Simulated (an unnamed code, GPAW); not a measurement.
**CuRhS2 (model structure): what the settings do to the optical spectrum**

How far do the settings move the optical read-outs of CuRhS2 (model structure)? The cell was made here by substitution or stacking, whether or not such a phase is known. It was built so: All O replaced by S in the R-3m structure of CuRhO2. The cell is first relaxed with the unnamed code.

Method: DFT, PBE, plane-wave PAW (GPAW data sets), scalar-relativistic, RPA, optical limit, in GPAW 26.7.0.

## (1) The structure

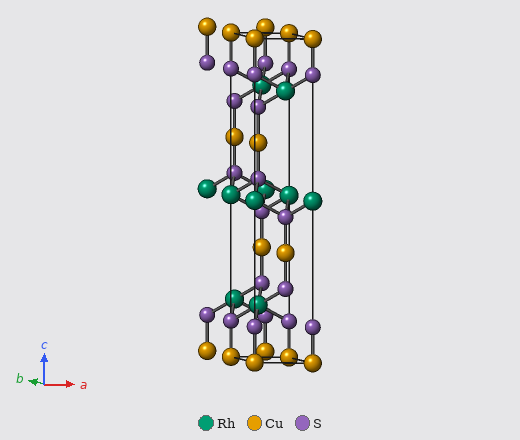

The starting structure, seen slightly off an axis (rhodium teal, copper orange, sulfur purple). 1×2×1 cells are drawn. This picture shows the conventional cell, with its axes. Some periodic images of atoms are drawn too.

Coordinates:

```cif
data_structure
_symmetry_space_group_name_H-M 'P 1'
_symmetry_Int_Tables_number 1
_cell_length_a 7.0266
_cell_length_b 7.0266
_cell_length_c 7.0266
_cell_angle_alpha 29.742
_cell_angle_beta 29.742
_cell_angle_gamma 29.742
_cell_volume 75.60
loop_
_atom_site_label
_atom_site_type_symbol
_atom_site_fract_x
_atom_site_fract_y
_atom_site_fract_z
_atom_site_occupancy
Rh1 Rh 0.50000 0.50000 0.50000 1
Cu2 Cu 0.00000 0.00000 0.00000 1
S3 S 0.88900 0.88900 0.88900 1
S4 S 0.11100 0.11100 0.11100 1
```

## (2) Relaxation

Spectra hang on bond lengths, so the cell is first brought to its minimum.

This step: DFT, PBE, plane-wave PAW, default files, scalar-relativistic, relaxation (unnamed code).

File input.yaml:

```yaml
crystal:
  lattice:
    - [1.8033435975, 1.0411609115, 6.71097947]
    - [-1.8033435975, 1.0411609115, 6.71097947]
    - [0.0, -2.0823218229, 6.71097947]
  atoms:
    - { symbol: Rh, position: [0.5, 0.5, 0.5] }
    - { symbol: Cu, position: [0.0, 0.0, 0.0] }
    - { symbol: S, position: [0.889, 0.889, 0.889] }
    - { symbol: S, position: [0.111, 0.111, 0.111] }
kpoints:
  mp_grid: { grid: [7, 7, 7] }
scf:
  occupations: { method: fermi_dirac, width: 0.05 }
hamiltonian:
  xc: pbe
output:
  forces: true
  stress: true
relax:
  f_tol: 0.02
  max_steps: 50
  cell: {}
```

On the command line:

```
$ dft run input.yaml --threads 1 --pin off --max-ram 4096MiB --backend cpu --events-out ev --progress --plain --runs-dir out
```

Numbers of over 12 decimals in the logs are rounded to 6 here.

Log:

```text
[...]
cell:  # Å, volume = 74.0967 Å³
    - [1.793032, 1.035208, 6.653224]
    - [-1.793032, 1.035208, 6.653224]
    - [0, -2.070415, 6.653224]
  atoms:
    - { symbol: Rh, position: [0.5, 0.5, 0.500000] }
    - { symbol: Cu, position: [0, 0, 0] }
    - { symbol: S, position: [0.892308, 0.892308, 0.892308] }
    - { symbol: S, position: [0.107692, 0.107692, 0.107692] }
[key lines of the parts left out:]
SCF converged after 8 iterations
Free energy (F): -14833.615241 eV
Fermi energy:    9.616323 eV
P = ⅓ Tr σ = 0.0187 GPa (0.187 kbar)
```

The job ended after 14 s (1 thread of AMD EPYC 9R14 (Zen 4), shared host; peak memory 0.48 GiB).

Step by step:

```
step  energy less that of the first step (eV)  largest force component (eV/Å)  pressure (GPa)  volume (Å³)
   1                                   0.0000                          1.1539           -0.70        75.60
   2                                  -0.0678                          0.2735           -1.16        74.60
   3                                  -0.0859                          0.0087            0.04        73.97
   4                                  -0.0862                          0.0008            0.02        74.10
  5*                                  -0.0857                          0.0006            0.02        74.10
```

Relaxation steps marked * repeat the geometry before them on a plane-wave basis chosen anew for their cell, so energy and pressure can jump there.

Forces are held to the 12 operations that the run works with; a distortion that breaks them can't arise in this run.

```
conventional cell, symmetrised  before   after  change
                         a (Å)   3.607   3.586  -0.6 %
                         b (Å)   3.607   3.586  -0.6 %
                         c (Å)  20.133  19.960  -0.9 %
              volume (Å³/atom)   18.90   18.52  -2.0 %
```

The atoms that moved most (Å, as changes of fractional coordinates times the final cell):

```
atom     dx     dy      dz  length
  S3  0.000  0.000   0.066   0.066
  S4  0.000  0.000  -0.066   0.066
```

The relaxed structure:

```cif
data_structure
_symmetry_space_group_name_H-M 'P 1'
_symmetry_Int_Tables_number 1
_cell_length_a 6.9679
_cell_length_b 6.9679
_cell_length_c 6.9679
_cell_angle_alpha 29.823
_cell_angle_beta 29.823
_cell_angle_gamma 29.823
_cell_volume 74.10
loop_
_atom_site_label
_atom_site_type_symbol
_atom_site_fract_x
_atom_site_fract_y
_atom_site_fract_z
_atom_site_occupancy
Rh1 Rh 0.50000 0.50000 0.50000 1
Cu2 Cu 0.00000 0.00000 0.00000 1
S3 S 0.89231 0.89231 0.89231 1
S4 S 0.10769 0.10769 0.10769 1
```

The relaxation ends with a largest force component of 6.0e-4 eV/Å and a pressure of 0.02 GPa.

## (3) Ground state

First the ground state: is it a metal or has it a gap?

This step: DFT, PBE, plane-wave PAW (GPAW data sets), scalar-relativistic, ground state (GPAW 26.7.0).

File gs.py:

```python
from ase import Atoms
from ase.dft.bandgap import bandgap
from gpaw import GPAW, PW, FermiDirac

atoms = Atoms(['Rh', 'Cu', 'S', 'S'],
              cell=[[1.793032058092, 1.035207541405, 6.653223982100],
                    [-1.793032058092, 1.035207541405, 6.653223982100],
                    [0.000000000000, -2.070415082810, 6.653223982100]],
              scaled_positions=[[0.500000000000, 0.500000000000, 0.500000000000],
                                [1.000000000000, 1.000000000000, 1.000000000000],
                                [0.892307537000, 0.892307537000, 0.892307537000],
                                [0.107692463000, 0.107692463000, 0.107692463000]],
              pbc=[True, True, True])
atoms.calc = GPAW(mode=PW(450), xc='PBE', kpts={'size': (7, 7, 7), 'gamma': True},
                  occupations=FermiDirac(0.05), maxiter=150, txt='gs.txt')
print('energy (eV)', atoms.get_potential_energy())
print('Fermi level (eV)', atoms.calc.get_fermi_level())
print('valence electrons', atoms.calc.get_number_of_electrons())
print('gap (eV)', bandgap(atoms.calc, output=None)[0])
print('direct gap (eV)', bandgap(atoms.calc, direct=True, output=None)[0])
atoms.calc.write('gs.gpw')
```

On the command line:

```
$ OMP_NUM_THREADS=1 python gs.py
```

Log:

```text
__  _  _
 | _ |_)|_||  |
 |__||  | ||/\| - 26.7.0

Versions:
  Python: 3.12.14
  ASE:    3.29.0
  Numpy:  2.5.5
  Scipy:  1.18.1
  Libxc:  7.0.0

Input parameters:
  mode=PW(ecut=450.000000),
  kpts=MonkhorstPack(size=(7, 7, 7), gamma=True),
  maxiter=150,
  occupations=Occupations(name='fermi-dirac', width=0.05, fixmagmom=False),
  xc=XC(name='PBE')

Diagonalizing LCAO Hamiltonian
Converting LCAO to pw mode

       Cu
[...]
|         25 |        13.974 |     0.000 |
|         26 |        15.334 |     0.000 |

Gap: 0.709 eV
Transition (v -> c):
  (s=0, k=42, n=18, [0.43, 0.43, 0.29]) -> (s=0, k=41, n=19, [0.43, 0.43, 0.14])
Direct/indirect transitions are different
Direct gap: 1.004 eV
Transition at: (s=0, k=41, n=18, [0.43, 0.43, 0.14])

--- standard output ---
energy (eV) -20.461204
Fermi level (eV) 5.903628
valence electrons 38.0
gap (eV) 0.708967
direct gap (eV) 1.003571
[key lines of the parts left out:]
Converged in 11 steps
Free energy:     -20.461227
dipole moment: (-0.000000, -8.959654, -14.395803)  # |e|*Ang
```

Read-outs, printed or worked out from the files:

| Property | Result |
| --- | --- |
| energy | -20.46 eV |
| Fermi energy | 5.904 eV |
| gap on the k-mesh | 0.7090 eV |
| direct gap on the mesh | 1.004 eV |
| electrons | 38 |

There is a gap, 0.71 eV on this mesh (points off the mesh can give less), so no carriers' term is needed.

## (4) Bands for the response

At the fixed density, many empty bands are solved on the mesh of the response, since the spectrum sums over them.

This step: DFT, PBE, plane-wave PAW (GPAW data sets), scalar-relativistic, bands at fixed density (GPAW 26.7.0).

File nscf.py:

```python
from ase.dft.bandgap import bandgap
from gpaw import GPAW, FermiDirac

calc = GPAW('gs.gpw').fixed_density(kpts={'size': (8, 8, 8), 'gamma': True}, nbands=61, convergence={'bands': 55},
                                    occupations=FermiDirac(0.001), txt='nscf.txt')
print('gap (eV)', bandgap(calc, output=None)[0])
print('direct gap (eV)', bandgap(calc, direct=True, output=None)[0])
print('top band over the Fermi level (eV)', min(calc.get_eigenvalues(kpt=k)[54] for k in range(len(calc.get_ibz_k_points()))) - calc.get_fermi_level())
calc.write('full.gpw', mode='all')
```

On the command line:

```
$ OMP_NUM_THREADS=1 python nscf.py
```

Log:

```text
Diagonalizing LCAO Hamiltonian
Converting LCAO to pw mode
convergence criteria:
- Maximum integral of absolute [eigenst]ate change: 4e-08 eV^2 / valence electron
maximum number of iterations: 150

SCF iterations
|iter     |      energy | eigst |  dens |
|iter:   1||             | +3.31 |       |
|iter:   2||             | +2.13 |       |
|iter:   3||             | +0.96 |       |
[...]
|iter:  31||             | -7.29 |       |
|iter:  32||             | -7.36 |       |
|iter:  33||             | -7.47c|       |
SCF steps: 33
  __  _  _
 | _ |_)|_||  |
 |__||  | ||/\| - 26.7.0

Versions:
  Python: 3.12.14
  ASE:    3.29.0
  Numpy:  2.5.5
  Scipy:  1.18.1
  Libxc:  7.0.0

Input parameters:
  mode=PW(ecut=450.000000),
  convergence={'bands': 55},
  gpts=array([35, 35, 35]),
  kpts=MonkhorstPack(size=(8, 8, 8), gamma=True),
  maxiter=150,
  nbands=61,
  occupations=Occupations(name='fermi-dirac', width=0.001, fixmagmom=False),
  parallel={},
  xc=XC(name='PBE')

--- standard output ---
gap (eV) 0.815499
direct gap (eV) 1.024496
top band over the Fermi level (eV) 28.608566
```

Read-outs, printed or worked out from the files:

```
gap on the k-mesh      : 0.8155 eV
direct gap on the mesh : 1.024 eV
```

## (5) Dielectric function, RPA

Transitions between filled and empty bands, summed over the zone, give the optical response, so mesh, band count and broadening shape it.

The induced potential is part of this response.

This step: DFT, PBE, plane-wave PAW (GPAW data sets), scalar-relativistic, RPA, optical limit (GPAW 26.7.0).

File df.py:

```python
from gpaw.response.df import DielectricFunction

df = DielectricFunction('full.gpw', frequencies={'type': 'nonlinear', 'domega0': 0.03, 'omega2': 8},
                        ecut=50,
                        eta=0.1,
                        nbands=55,
                        txt='df.txt')
for direction in ['x', 'z']:
    df.get_dielectric_function(xc='RPA', direction=direction, filename=f'df_{direction}.csv')
```

On the command line:

```
$ OMP_NUM_THREADS=1 python df.py
```

Log:

```text
Using integrator: PointIntegrator
NonLinearFrequencyDescriptor(from 0.000 to 78.754 eV, 518 points)
Nonperiodic BCs:  [False False False]
Using integrator: PointIntegrator
NonLinearFrequencyDescriptor(from 0.000 to 78.754 eV, 518 points)
Nonperiodic BCs:  [False False False]

Calculating chi0 body with:
    Ground state adapter containing:
    Number of spins: 1
    Number of kpoints: 512
    Number of irreducible kpoints: 65
    Number of completely occupied states: 19
    Number of partially occupied states: 19

    Linear response parametrization:
    q_c: [0.0, 0.0, 0.0]
[...]
Calculating chi0 optical extensions with:
    Ground state adapter containing:
    Number of spins: 1
    Number of kpoints: 512
    Number of irreducible kpoints: 65
    Number of completely occupied states: 19
    Number of partially occupied states: 19

    Linear response parametrization:
    Number of frequency points: 518
    Planewave cutoff: 50.0
    Number of bands: 55
    Number of planewaves: 49
    Broadening (eta): 0.1
Integrating chi0 head and wings.

Symmetries of q_c:
    Direct symmetries (Uq -> q): 12
    Indirect symmetries (TUq -> q): 0
In total 12 allowed symmetries.

65 groups of equivalent kpoints. 87.3046875% reduction.

Integral kind: spectral function wings
```

Numbers from this step:

* electronic dielectric constant ε∞, mean over x, y and z (by symmetry where fewer were run): 12.73

The Im ε has structure finer than the step of the table below, so its rows give means over 1 eV, whole bins alone (the curve runs from 0 to 15.0 eV). Peaks (eV: height): E ∥ x 2.3: 16.9; E ∥ z 1.5: 9.67, 3.5: 10.9, 5.1: 6.46, 7.0: 6.23.

Sum at mesh points, not converged in k; values under the direct gap are tails of Lorentzian lines. Im ε against photon energy; means over each step:

```
photon energy (eV)  E ∥ x  E ∥ z
                 1   2.29   4.46
                 2   12.8   8.14
                 3   11.1   8.34
                 4   7.57   8.48
                 5   6.54   5.74
                 6   3.02   4.40
                 7   3.24   5.04
                 8   3.28   4.20
                 9   3.12   3.61
                10   2.38   3.06
                11   2.51   2.47
                12   2.60   1.53
                13   1.91  0.893
                14   1.61  0.913
```

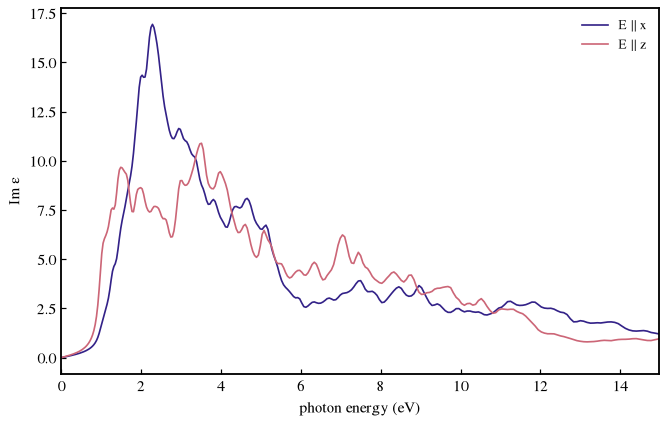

Im ε against photon energy.

## (6) Coarser mesh, 6×6×6

A change of the response mesh tests the sum over the zone.

This step: DFT, PBE, plane-wave PAW (GPAW data sets), scalar-relativistic, bands at fixed density (GPAW 26.7.0).

nscf.py: that of step 4 with these lines changed.

```diff
@@ -3,3 +3,3 @@
 
-calc = GPAW('gs.gpw').fixed_density(kpts={'size': (8, 8, 8), 'gamma': True}, nbands=61, convergence={'bands': 55},
+calc = GPAW('gs.gpw').fixed_density(kpts={'size': (6, 6, 6), 'gamma': True}, nbands=61, convergence={'bands': 55},
                                     occupations=FermiDirac(0.001), txt='nscf.txt')
```

On the command line:

```
$ OMP_NUM_THREADS=1 python nscf.py
```

Log:

```text
Diagonalizing LCAO Hamiltonian
Converting LCAO to pw mode
convergence criteria:
- Maximum integral of absolute [eigenst]ate change: 4e-08 eV^2 / valence electron
maximum number of iterations: 150

SCF iterations
|iter     |      energy | eigst |  dens |
|iter:   1||             | +3.31 |       |
|iter:   2||             | +2.13 |       |
|iter:   3||             | +0.96 |       |
[...]
|iter:  30||             | -7.26 |       |
|iter:  31||             | -7.31 |       |
|iter:  32||             | -7.44c|       |
SCF steps: 32
  __  _  _
 | _ |_)|_||  |
 |__||  | ||/\| - 26.7.0

Versions:
  Python: 3.12.14
  ASE:    3.29.0
  Numpy:  2.5.5
  Scipy:  1.18.1
  Libxc:  7.0.0

Input parameters:
  mode=PW(ecut=450.000000),
  convergence={'bands': 55},
  gpts=array([35, 35, 35]),
  kpts=MonkhorstPack(size=(6, 6, 6), gamma=True),
  maxiter=150,
  nbands=61,
  occupations=Occupations(name='fermi-dirac', width=0.001, fixmagmom=False),
  parallel={},
  xc=XC(name='PBE')

--- standard output ---
gap (eV) 0.776298
direct gap (eV) 1.291050
top band over the Fermi level (eV) 28.608566
```

Read-outs, printed or worked out from the files:

```
gap on the k-mesh      : 0.7763 eV
direct gap on the mesh : 1.291 eV
```

Against step 4 (now k-mesh 6×6×6), the gap on the k-mesh goes from 0.82 to 0.78 eV and the direct gap on the mesh goes from 1.02 eV to 1.29 eV.

## (7) Dielectric function on the coarser mesh, 6×6×6

This step: DFT, PBE, plane-wave PAW (GPAW data sets), scalar-relativistic, RPA, optical limit (GPAW 26.7.0).

df.py: that of step 5 with these lines changed.

```diff
@@ -7,3 +7,3 @@
                         txt='df.txt')
-for direction in ['x', 'z']:
+for direction in ['x']:
     df.get_dielectric_function(xc='RPA', direction=direction, filename=f'df_{direction}.csv')
```

On the command line:

```
$ OMP_NUM_THREADS=1 python df.py
```

Log:

```text
Using integrator: PointIntegrator
NonLinearFrequencyDescriptor(from 0.000 to 78.754 eV, 518 points)
Nonperiodic BCs:  [False False False]
Using integrator: PointIntegrator
NonLinearFrequencyDescriptor(from 0.000 to 78.754 eV, 518 points)
Nonperiodic BCs:  [False False False]

Calculating chi0 body with:
    Ground state adapter containing:
    Number of spins: 1
    Number of kpoints: 216
    Number of irreducible kpoints: 32
    Number of completely occupied states: 19
    Number of partially occupied states: 19

    Linear response parametrization:
    q_c: [0.0, 0.0, 0.0]
[...]
Calculating chi0 optical extensions with:
    Ground state adapter containing:
    Number of spins: 1
    Number of kpoints: 216
    Number of irreducible kpoints: 32
    Number of completely occupied states: 19
    Number of partially occupied states: 19

    Linear response parametrization:
    Number of frequency points: 518
    Planewave cutoff: 50.0
    Number of bands: 55
    Number of planewaves: 49
    Broadening (eta): 0.1
Integrating chi0 head and wings.

Symmetries of q_c:
    Direct symmetries (Uq -> q): 12
    Indirect symmetries (TUq -> q): 0
In total 12 allowed symmetries.

32 groups of equivalent kpoints. 85.185185% reduction.

Integral kind: spectral function wings
```

Read-outs, printed or worked out from the files:

| Quantity | Value |
| --- | --- |
| electronic dielectric constant ε∞ along x | 12.52 |

The sum runs over mesh points 0.34 Å⁻¹ apart with no interpolation, so peaks are partly noise of the mesh; over so small a direct gap single mesh points weigh heavily, so ε∞, n and their changes from run to run can be far off.

The Im ε has structure finer than the step of the table below, so its rows give means over 1 eV, whole bins alone (the curve runs from 0 to 15.0 eV). Peaks (eV: height): base run 2.3: 16.9; dielectric function on the coarser mesh, 6×6×6 2.5: 14.6, 4.7: 8.53.

The runs together. Table of Im ε by photon energy; means over each step:

```
photon energy (eV)  base run  dielectric function on the coarser mesh, 6×6×6
                 1      2.29                                            1.66
                 2      12.8                                            12.4
                 3      11.1                                            11.5
                 4      7.57                                            7.55
                 5      6.54                                            6.70
                 6      3.02                                            2.97
                 7      3.24                                            3.09
                 8      3.28                                            3.67
                 9      3.12                                            2.91
                10      2.38                                            2.22
                11      2.51                                            2.70
                12      2.60                                            2.47
                13      1.91                                            2.05
                14      1.61                                            1.59
```

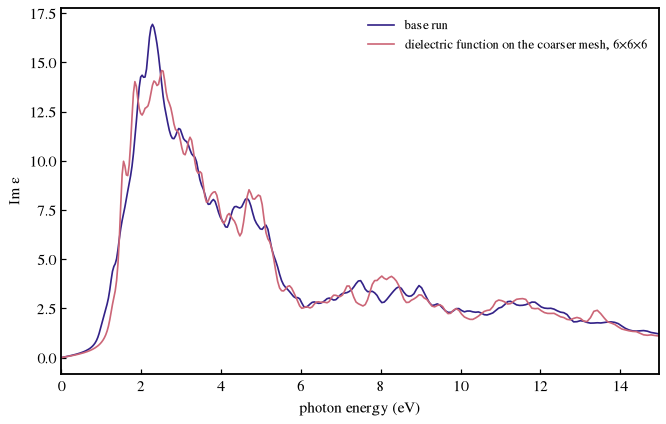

Im ε, plotted against photon energy.

ε∞ along x goes from 12.8 to 12.5.

## (8) Summary of results

```
electronic dielectric constant ε∞, mean over x, y and z (by symmetry where fewer were run) (RPA) : 12.7
```

ε∞ moves in “dielectric function on the coarser mesh, 6×6×6, E ∥ x” (-3 %). On the mesh the gap is 0.82 eV and the least direct gap 1.02 eV, so on this mesh the band edges lie at different points. Excitons and phonon-assisted transitions are missing; PBE gaps are as a rule too small, which pulls the onset down and ε∞ up. In this version of GPAW the matrix elements of the optical limit are incomplete, which can lower ε − 1 by up to a tenth where first-row anions or d states rule, and shift it by more in d metals. In the base run the sum runs over mesh points 0.26 Å⁻¹ apart with no interpolation, so peaks are partly noise of the mesh; over so small a direct gap single mesh points weigh heavily, so ε∞, n and their changes from run to run can be far off.

[Machine, clock and banner lines and Python warnings are left out of the logs.]

[Logs are printed without paths, hosts, clocks, repeated set-up lines and the standing remarks that a program may print on its own settings, such as how far it seeks lower states.]

[Hosts, paths, dates, database ids (printed as entryN), source tags and the programs' standing remarks are cut or masked in the printed files.]
